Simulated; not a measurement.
# Fermi surface of a single layer of TaS$_{2}$ (space group of the slab cell P-6m2)

The calculation's input:

```yaml
crystal:
  lattice:
    - [3.33940843, 0.0, 0.0]
    - [-1.66970422, 2.89201254, 0.0]
    - [0.0, 0.0, 16.09759445]
  atoms:
    - { symbol: Ta, position: [0.66666667, 0.33333333, 0.5] }
    - { symbol: S, position: [0.0, 0.0, 0.59621296] }
    - { symbol: S, position: [0.0, 0.0, 0.40378704] }
basis:
  ecutwfc: 420
kpoints:
  mp_grid: { grid: [24, 24, 1] }
hamiltonian:
  xc: pbe
scf:
  occupations: { method: gaussian, width: 0.05 }
output:
  forces: true
  eigenvalues: true
  eigenstates:
    nscf_kmesh: { grid: [60, 60, 1] }
    top_band: c12
    de_dk: true
    localisation: true
checkpoint:
  write: ck
  compress: false
  write_wavefunctions: false
  write_every: 100000
magnetization:
  noncollinear: true
  spin_orbit: true
```

Run with:

```sh
dft run input.yaml --threads 1 --pin off --max-ram 3072MiB --backend cpu --events-out ev --progress --plain --runs-dir out
```

These are results of DFT PBE, spin-orbit coupling, plane waves, PAW; levels and slopes on a dense k mesh at the converged density, not measurements. Non-magnetic. Mesh 60×60×1, interpolated with the band slopes. Unrelaxed database geometry. The cell comes from a database of computed structures, not from a measurement.

## 1. The sheets

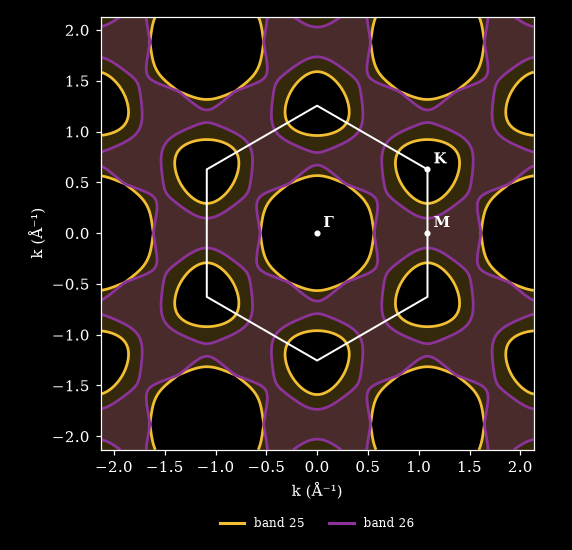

Fermi surface of this layer. Contours mark where each band crosses the level; filled states are shaded.

What does each sheet look like, and where are the electron and hole pockets?

Answer. Two bands cross the Fermi level.

Band 25: one hole closed contour centred at Γ (24 % of the zone) and two hole closed contours centred at K (each 7.5 % of the zone).
Band 26: one hole closed contour centred at Γ (29 % of the zone) and two hole closed contours centred at K (each 16 % of the zone).
The shape of the surface of band 26 changes its kind within 0.03 eV of this level, so small parts may appear, vanish, join or separate.

## 2. Shifting the Fermi level

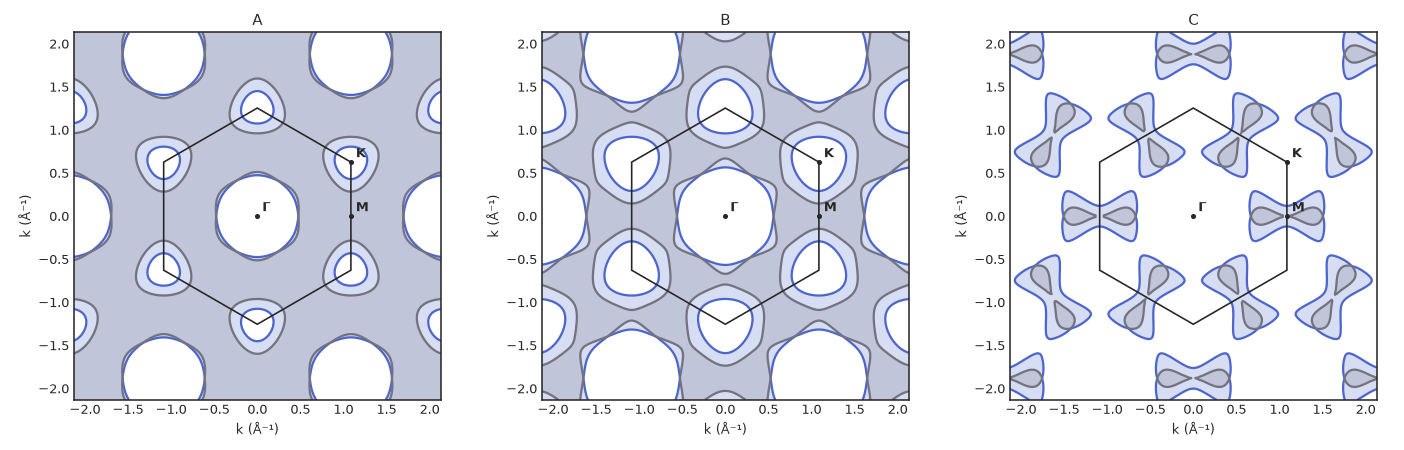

Constant-energy contours of this layer at the Fermi level, 0.25 eV below it and 0.25 eV above it, in shuffled order (rigid bands, one colour a band; states under the level are shaded).

Order the panels by energy.

Answer. C lies 0.25 eV below, B is the Fermi surface and A lies 0.25 eV above: electron regions grow and hole regions shrink with energy.

What does the calculation give for the electrons per cell that each shift takes, and for the density of states?

Answer. Lowering the level removes 0.67 electrons per primitive cell and raising it adds 0.43. The density of states goes from 2.9 through 2.5 to 1.3 states/eV.

## 3. Cuts and bands

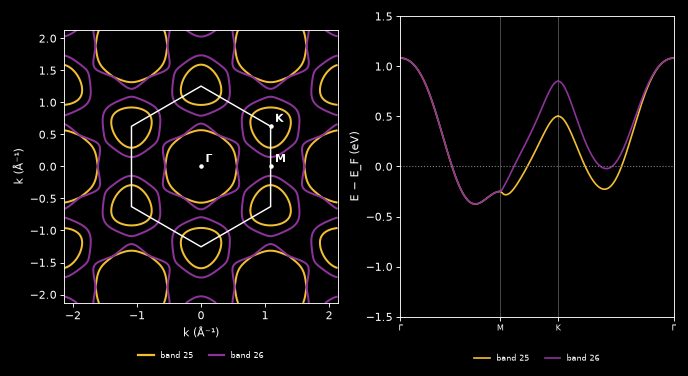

This layer: cut through the Fermi surface in the plane of the sheet, and the bands that cross the Fermi level.

Give each band's level at the labelled points, in eV from the Fermi level.

Answer.
```csv
band,Γ,K,M
band 25,+1.08,+0.50,−0.25
band 26,+1.08,+0.85,−0.25
```

Negative values are filled states.

## 4. Spin texture

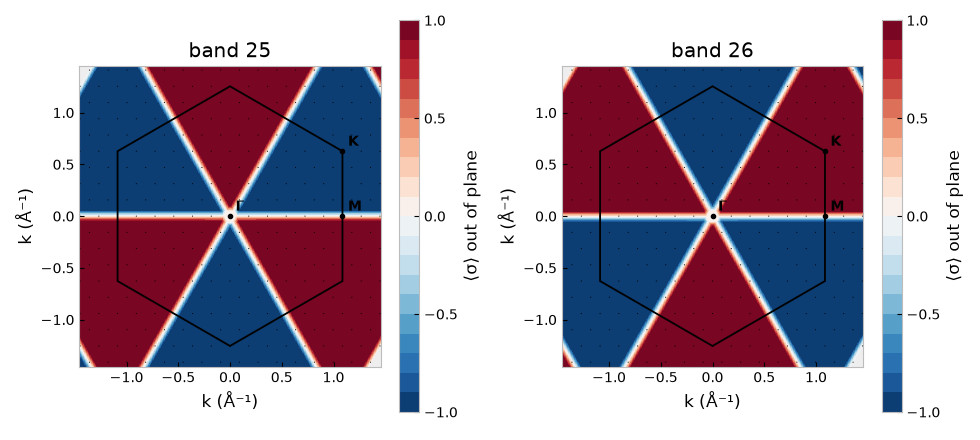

Spin texture of this layer in the plane k₃ = 0, seen along b₁ × b₂: arrows give the in-plane part of ⟨σ⟩, colours the part out of the plane.

This part used a mesh of 36×36×1 points.

Describe the spin texture.

Answer. Band 25 (it crosses the Fermi level in this plane): the spin expectation value has a mean length of 0.9, almost wholly out of the plane; its out-of-plane part is −1.0 at the labelled K point and +1.0 at the opposite point. Band 26 (it crosses the Fermi level in this plane): the spin expectation value has a mean length of 0.9, almost wholly out of the plane; its out-of-plane part is +1.0 at the labelled K point and −1.0 at the opposite point.

Why are these bands spin-split?

Answer. The structure has no inversion centre, so spin-orbit coupling splits the pair at general k (symmetry can keep it degenerate on some lines and at time-reversal-invariant points), and the spin at −k is opposite to that at k. Bands 25 and 26 lie up to 0.35 eV apart in this plane.

Necks and pockets thinner than about two mesh steps aren't resolved, so separate pockets may in truth be joined.

The run (self-consistency and the dense mesh) took 10 min on 1 thread of Arm Neoverse V1 (shared host), peak memory 1.9 GiB.
